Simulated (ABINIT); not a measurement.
## Run report: WS2, effective mass calculation (part 1 of 3)

The run: effective mass calculation of WS2 (R3m, 3 atoms in the cell). Method and program: Kohn-Sham DFT of a periodic cell, LDA, JTH PAW LDA v2.0, no spin polarisation (ABINIT 10.8.3).

The structure derives from an entry of the Crystallography Open Database.

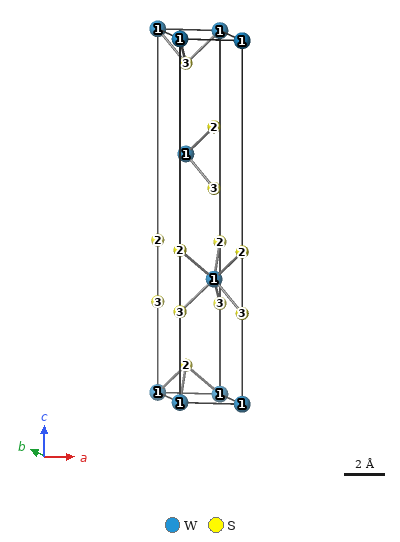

Figure 1. The input geometry (ball-and-stick view of the cell 3 times as large as that of the calculation, set on its symmetry axes, seen slightly off an axis; atoms are numbered from 1 in the order of the input). An atom can appear more than once, as a periodic image. Near neighbours in the periodic cell (some may lie outside the picture): W has 6 S at 2.39 to 2.42 Å; S has 3 W at 2.39 to 2.42 Å.

Input file:
```
# Datasets
ndtset 3

# Pseudopotentials
pp_dirpath "./"
pseudos "W.LDA_PW-JTH.xml, S.LDA_PW-JTH.xml"

# Structure
acell 6.4273633094 6.4273633094 6.4273633094 Angstrom
rprim
     0.2456683906     0.1418367115     0.9589209504
    -0.2456683906     0.1418367115     0.9589209504
     0.0000000000    -0.2836734229     0.9589209504
ntypat 2
znucl 74 16
natom 3
typat 1 2 2
xred
            0.0            0.0            0.0
   0.5810000000   0.5810000000   0.5810000000
   0.7503000000   0.7503000000   0.7503000000

# Plane-wave basis
ecut 20.0
pawecutdg 40.0

# Exchange and correlation
ixc 7

# Bands and occupations
occopt 1

# SCF cycle
nstep 80
diemac 6.0

# Output
iomode 3
prteig 0
prtebands 0

# Dataset 1: ground state
kptopt1 1
ngkpt1 7 7 7
nshiftk1 1
shiftk1 0.0 0.0 0.0
nband1 13
tolvrs1 1.0e-11
prtden1 1
prtwf1 0

# Datasets 2 and 3: the band edges
kptopt2 0
nkpt2 2
kpt2
  1/2 1/2 1/2
  -1/4 1/8 0.0
istwfk2 2*1
nband2 18
getden2 1
kptopt3 0
nkpt3 2
kpt3
  1/2 1/2 1/2
  -1/4 1/8 0.0
istwfk3 2*1
nband3 18
getden3 1

# Dataset 2: bands at fixed density
iscf2 -2
nbdbuf2 2
tolwfr2 1.0e-20
nstep2 200

# Dataset 3: effective masses
iscf3 -3
getwfk3 2
rfelfd3 2
rfdir3 1 1 1
nqpt3 1
qpt3 0.0 0.0 0.0
tolwfr3 1.0e-20
nbdbuf3 2
nstep3 200
efmas3 1
efmas_bands3 13 13 14 14
efmas_calc_dirs3 1
efmas_n_dirs3 5
efmas_dirs3
  1 0 0
  0 1 0
  0 0 1
  1 1 0
  1 1 1
efmas_ntheta3 60
prtwf3 0
prtden3 0
prtpot3 0
```

Machine: 1 thread of Intel Xeon (Granite Rapids), 192 GiB of memory available, shared host.

Command:
```bash
abinit run.abi > log 2>&1
```

What the program printed:
```
.Version 10.8.3 of ABINIT
 DATASET    1 : space group R3 m (#160); Bravais hR (rhombohedral)
================================================================================
 Values of the parameters that define the memory need for DATASET  1.
     intxc =       0    ionmov =       0      iscf =      17    lmnmax =      18
     lnmax =       6     mgfft =      50  mpssoang =       3    mqgrid =    3001
     natom =       3  nloc_mem =       2    nspden =       1   nspinor =       1
    nsppol =       1      nsym =       6    n1xccc =       1    ntypat =       2
    occopt =       1   xclevel =       1
       mpw =        1556          nfft =      125000          nkpt =          44
 PAW method is used; the additional fine FFT grid is defined by:
   mgfftf=        72    nfftf =    373248
================================================================================
================================================================================

 DATASET    2 : space group R3 m (#160); Bravais hR (rhombohedral)
================================================================================
 Values of the parameters that define the memory need for DATASET  2.
     intxc =       0    ionmov =       0      iscf =      -2    lmnmax =      18
     lnmax =       6     mgfft =      50  mpssoang =       3    mqgrid =    3001
     natom =       3  nloc_mem =       2    nspden =       1   nspinor =       1
    nsppol =       1      nsym =       6    n1xccc =       1    ntypat =       2
    occopt =       1   xclevel =       1
       mpw =        1536          nfft =      125000          nkpt =           2
 PAW method is used; the additional fine FFT grid is defined by:
   mgfftf=        72    nfftf =    373248
================================================================================
================================================================================

 DATASET    3 : space group R3 m (#160); Bravais hR (rhombohedral)
================================================================================
 Values of the parameters that define the memory need for DATASET  3 (RF).
     intxc =       0      iscf =      -3    lmnmax =      18     lnmax =       6
     mgfft =      50  mpssoang =       3    mqgrid =    3001     natom =       3
  nloc_mem =       2    nspden =       1   nspinor =       1    nsppol =       1
      nsym =       6    n1xccc =       1    ntypat =       2    occopt =       1
   xclevel =       1
      nfft =      125000          nkpt =           2
================================================================================
================================================================================

--------------------------------------------------------------------------------
------------- Echo of variables that govern the present computation ------------
--------------------------------------------------------------------------------
 -outvars: echo values of preprocessed input variables --------
            acell      1.2145956366E+01  1.2145956366E+01  1.2145956366E+01 Bohr
              amu      1.83850000E+02  3.20660000E+01
           diemac      6.00000000E+00
             ecut      2.00000000E+01 Hartree
           getden1          0
           getden2          1
           getden3          1
           getwfk1          0
           getwfk2          0
           getwfk3          2
             iscf1         17
             iscf2         -2
             iscf3         -3
              ixc           7
           jdtset        1    2    3
           kptopt1          1
           kptopt2          0
           kptopt3          0
         kptrlatt        7    0    0      0    7    0      0    0    7
          kptrlen1     4.17742857E+01
          kptrlen2     3.00000000E+01
          kptrlen3     3.00000000E+01
            natom           3
            nband1         13
            nband2         18
            nband3         18
           nbdbuf1          0
           nbdbuf2          2
           nbdbuf3          2
           ndtset           3
            ngfft          50      50      50
          ngfftdg          72      72      72
             nkpt1         44
             nkpt2          2
             nkpt3          2
             nqpt1          0
             nqpt2          0
             nqpt3          1
            nstep1         80
            nstep2        200
            nstep3        200
             nsym           6
           ntypat           2
        optdriver1          0
        optdriver2          0
        optdriver3          1
        pawecutdg      4.00000000E+01 Hartree
           prtden1          1
           prtden2          1
           prtden3          0
        prtebands           0
           prteig           0
            prtwf1          0
            prtwf2          1
            prtwf3          0
           rfelfd1          0
           rfelfd2          0
           rfelfd3          2
            rprim      2.4566839060E-01  1.4183671150E-01  9.5892095040E-01
                      -2.4566839060E-01  1.4183671150E-01  9.5892095040E-01
                       0.0000000000E+00 -2.8367342290E-01  9.5892095040E-01
           shiftk1     0.00000000E+00  0.00000000E+00  0.00000000E+00
           shiftk2     5.00000000E-01  5.00000000E-01  5.00000000E-01
           shiftk3     5.00000000E-01  5.00000000E-01  5.00000000E-01
          spgroup         160
           tolvrs1     1.00000000E-11
           tolvrs2     0.00000000E+00
           tolvrs3     0.00000000E+00
           tolwfr1     0.00000000E+00
           tolwfr2     1.00000000E-20
           tolwfr3     1.00000000E-20
            typat      1  2  2
           useylm           1
           xangst      0.0000000000E+00  0.0000000000E+00  0.0000000000E+00
                      -1.5194780938E-16  3.7342966623E-10  1.0742690000E+01
                       9.2771436933E-17  4.8224490253E-10  1.3873047000E+01
            xcart      0.0000000000E+00  0.0000000000E+00  0.0000000000E+00
                      -2.8713974516E-16  7.0567979647E-10  2.0300741955E+01
                       1.7531260811E-16  9.1131079140E-10  2.6216259361E+01
             xred      0.0000000000E+00  0.0000000000E+00  0.0000000000E+00
                       5.8100000000E-01  5.8100000000E-01  5.8100000000E-01
                       7.5030000000E-01  7.5030000000E-01  7.5030000000E-01
            znucl       74.00000   16.00000

================================================================================

 chkinp: Checking input parameters for consistency, jdtset=   1.

 chkinp: Checking input parameters for consistency, jdtset=   2.

 chkinp: Checking input parameters for consistency, jdtset=   3.

================================================================================
== DATASET  1 ==================================================================

--- !DatasetInfo
iteration_state: {dtset: 1, }
dimensions: {natom: 3, nkpt: 44, mband: 13, nsppol: 1, nspinor: 1, nspden: 1, mpw: 1556, }
cutoff_energies: {ecut:  20.0, pawecutdg:  40.0, }
electrons: {nelect:   2.60000000E+01, charge:   0.00000000E+00, occopt:   1.00000000E+00, tsmear:   1.00000000E-02, }
meta: {optdriver: 0, ionmov: 0, optcell: 0, iscf: 17, paral_kgb: 0, }
...

 Exchange-correlation functional for the present dataset will be:
  LDA: Perdew-Wang 92 LSD fit to Ceperley-Alder data - ixc=7
  J.P.Perdew and Y.Wang, PRB 45, 13244 (1992)

 Real(R)+Recip(G) space primitive vectors, cartesian coordinates (Bohr,Bohr^-1):
 R(1)=  2.9838776  1.7227425 11.6470120  G(1)=  0.1675672  0.0967450  0.0286196
 R(2)= -2.9838776  1.7227425 11.6470120  G(2)= -0.1675672  0.0967450  0.0286196
 R(3)=  0.0000000 -3.4454850 11.6470120  G(3)=  0.0000000 -0.1934899  0.0286196
 Unit cell volume ucvol=  3.5922549E+02 bohr^3
 Angles (23,13,12)=  2.84426739E+01  2.84426739E+01  2.84426739E+01 degrees

 Coarse grid specifications (used for wave-functions):

 getcut: wavevector=  0.0000  0.0000  0.0000  ngfft=  50  50  50
         ecut(hartree)=     20.000   => boxcut(ratio)=   2.04484

 Fine grid specifications (used for densities):

 getcut: wavevector=  0.0000  0.0000  0.0000  ngfft=  72  72  72
         ecut(hartree)=     40.000   => boxcut(ratio)=   2.08270

--- Pseudopotential description ------------------------------------------------
- pspini: atom type   1  psp file is ./W.LDA_PW-JTH.xml
 Pseudopotential format is: paw10
 basis_size (lnmax)=  6 (lmn_size= 18), orbitals=   0   0   1   1   2   2
 Spheres core radius: rc_sph= 2.41188978
 Shapefunction is BESSEL type: shapef(r,l)=aa(1,l)*jl(q(1,l)*r)+aa(2,l)*jl(q(2,l)*r)
 Radius for shape functions =  2.10354610
 Compensation charge density is not taken into account in XC energy/potential

- pspini: atom type   2  psp file is ./S.LDA_PW-JTH.xml
 Pseudopotential format is: paw10
 basis_size (lnmax)=  4 (lmn_size=  8), orbitals=   0   0   1   1
 Spheres core radius: rc_sph= 1.90380259
 Shapefunction is SIN type: shapef(r)=[sin(pi*r/rshp)/(pi*r/rshp)]**2
 Radius for shape functions =  1.40128485
 Compensation charge density is not taken into account in XC energy/potential

   1.35019237E+03                                ecore*ucvol(ha*bohr**3)
--------------------------------------------------------------------------------

================================================================================

--- !BeginCycle
iteration_state: {dtset: 1, }
solver: {iscf: 17, nstep: 80, nline: 4, wfoptalg: 10, }
tolerances: {tolvrs: 1.00E-11, }
...

     iter   Etot(hartree)      deltaE(h)  residm     nres2
 ETOT  1  -84.523487151006    -8.452E+01 6.861E+00 4.910E+01
 ETOT  2  -90.275803493755    -5.752E+00 8.192E-02 1.336E+02
 ETOT  3  -90.191077082494     8.473E-02 2.907E-02 2.352E+01
 ETOT  4  -90.180306287172     1.077E-02 1.372E-02 8.327E+00
 ETOT  5  -90.173304944281     7.001E-03 3.764E-03 4.630E-01
 ETOT  6  -90.173400659291    -9.572E-05 4.522E-04 3.977E-01
 ETOT  7  -90.172981795930     4.189E-04 8.658E-05 1.549E-02
 ETOT  8  -90.172988759262    -6.963E-06 1.043E-05 9.203E-04
 ETOT  9  -90.172987971242     7.880E-07 1.664E-06 7.962E-05
 ETOT 10  -90.172988090679    -1.194E-07 1.945E-07 1.741E-05
 ETOT 11  -90.172988082996     7.683E-09 3.151E-08 4.149E-06
 ETOT 12  -90.172988083637    -6.411E-10 3.816E-09 4.061E-07
 ETOT 13  -90.172988083558     7.930E-11 6.052E-10 4.968E-08
 ETOT 14  -90.172988083588    -2.993E-11 8.124E-11 7.833E-09
 ETOT 15  -90.172988083595    -7.390E-12 1.164E-11 4.500E-10
 ETOT 16  -90.172988083595     5.542E-13 1.395E-12 9.967E-11
 ETOT 17  -90.172988083596    -1.435E-12 2.288E-13 8.431E-12

 At SCF step   17       nres2   =  8.43E-12 < tolvrs=  1.00E-11 =>converged.

 Cartesian components of stress tensor (hartree/bohr^3)
  sigma(1 1)=  1.33608144E-04  sigma(3 2)= -3.68354609E-13
  sigma(2 2)=  1.33608141E-04  sigma(3 1)=  0.00000000E+00
  sigma(3 3)=  1.23528640E-04  sigma(2 1)=  0.00000000E+00

--- !ResultsGS
iteration_state: {dtset: 1, }
comment   : Summary of ground state results
lattice_vectors:
- [  2.9838776,   1.7227425,  11.6470120, ]
- [ -2.9838776,   1.7227425,  11.6470120, ]
- [  0.0000000,  -3.4454850,  11.6470120, ]
lattice_lengths: [  12.14596,   12.14596,   12.14596, ]
lattice_angles: [ 28.443,  28.443,  28.443, ] # degrees, (23, 13, 12)
lattice_volume:   3.5922549E+02
convergence: {deltae: -1.435E-12, res2:  8.431E-12, residm:  2.288E-13, diffor: null, }
etotal    :  -9.01729881E+01
entropy   :   0.00000000E+00
fermie    :   2.70374225E-01
cartesian_stress_tensor: # hartree/bohr^3
- [  1.33608144E-04,   0.00000000E+00,   0.00000000E+00, ]
- [  0.00000000E+00,   1.33608141E-04,  -3.68354609E-13, ]
- [  0.00000000E+00,  -3.68354609E-13,   1.23528640E-04, ]
pressure_GPa:  -3.8320E+00
xred      :
- [  0.0000E+00,   0.0000E+00,   0.0000E+00,  W]
- [  5.8100E-01,   5.8100E-01,   5.8100E-01,  S]
- [  7.5030E-01,   7.5030E-01,   7.5030E-01,  S]
cartesian_forces: # hartree/bohr
- [  5.32595878E-18,   4.70934607E-18,  -1.13215198E-02, ]
- [ -4.95785194E-18,  -2.70753500E-18,   1.10138368E-02, ]
- [ -3.68106833E-19,  -2.00181107E-18,   3.07683047E-04, ]
force_length_stats: {min:   3.07683047E-04, max:   1.13215198E-02, mean:   7.54767989E-03, }
...

 Integrated electronic density in atomic spheres:
 ------------------------------------------------
 Atom  Sphere_radius  Integrated_density
    1        2.41189         11.78275754
    2        1.90380          3.60187456
    3        1.90380          3.62075938

================================================================================

 ----iterations are completed or convergence reached----

 Mean square residual over all n,k,spin=   13.124E-16; max=  22.881E-14
 reduced coordinates (array xred) for    3 atoms
       0.000000000000      0.000000000000      0.000000000000
       0.581000000000      0.581000000000      0.581000000000
       0.750300000000      0.750300000000      0.750300000000
 rms dE/dt=  1.0623E-01; max dE/dt=  1.3208E-01; dE/dt below (all hartree)
    1       0.132076561356      0.132076561356      0.132076561356
    2      -0.128063605925     -0.128063605925     -0.128063605925
    3      -0.003368904507     -0.003368904507     -0.003368904507

 cartesian coordinates (angstrom) at end:
    1      0.00000000000000     0.00000000000000     0.00000000000000
    2     -0.00000000000000     0.00000000037343    10.74268999979538
    3      0.00000000000000     0.00000000048224    13.87304699973575

 cartesian forces (hartree/bohr) at end:
    1      0.00000000000000     0.00000000000000    -0.01132151984222
    2     -0.00000000000000    -0.00000000000000     0.01101383679514
    3     -0.00000000000000    -0.00000000000000     0.00030768304709
 frms,max,avg= 5.2659924E-03 1.1321520E-02   0.000E+00  0.000E+00 -1.843E-05 h/b

 cartesian forces (eV/Angstrom) at end:
    1      0.00000000000000     0.00000000000000    -0.58217595765621
    2     -0.00000000000000    -0.00000000000000     0.56635425923680
    3     -0.00000000000000    -0.00000000000000     0.01582169841941
 frms,max,avg= 2.7078822E-01 5.8217596E-01   0.000E+00  0.000E+00 -9.478E-04 e/A
 length scales= 12.145956366474 12.145956366474 12.145956366474 bohr
              =  6.427363309400  6.427363309400  6.427363309400 angstroms
 Fermi (or HOMO) energy (hartree) =   0.27037   Average Vxc (hartree)=  -0.41480
 Eigenvalues (hartree) for nkpt=  44  k points:
 kpt#   1, nband= 13, wtk=  0.00292, kpt=  0.0000  0.0000  0.0000 (reduced coord)
  -2.47167   -1.15782   -1.15111   -1.15111   -0.30299   -0.22864   -0.01073    0.14127
   0.14127    0.18731    0.18731    0.21471    0.22562
 prteigrs : prtvol=0 or 1, do not print more k-points.

--- !EnergyTerms
iteration_state     : {dtset: 1, }
comment             : Components of total free energy in Hartree
kinetic             :  1.58127237914622E+01
hartree             :  2.79420680999336E+01
xc                  : -1.50051153635925E+01
Ewald energy        : -5.99631140339432E+01
psp_core            :  3.75862076448880E+00
local_psp           : -7.01824603353487E+01
PAW spherical_terms :  7.46428913243465E+00
total_energy        : -9.01729879445651E+01
total_energy_eV     : -2.45373200391375E+03
...

--- !EnergyTermsDC
iteration_state     : {dtset: 1, }
comment             : '"Double-counting" decomposition of free energy'
band_energy         : -1.10254172347569E+01
Ewald energy        : -5.99631140339432E+01
psp_core            :  3.75862076448880E+00
xc_dc               : -3.10309351372207E+01
PAW spherical_terms :  8.08785755783587E+00
total_energy_dc     : -9.01729880835962E+01
total_energy_dc_eV  : -2.45373200769698E+03
...
```

The ABINIT run behind this (3 atoms in its input) took 90 s of wall time on one thread of Intel Xeon 6975P-C (Granite Rapids). The machine was shared, so the time is rough.
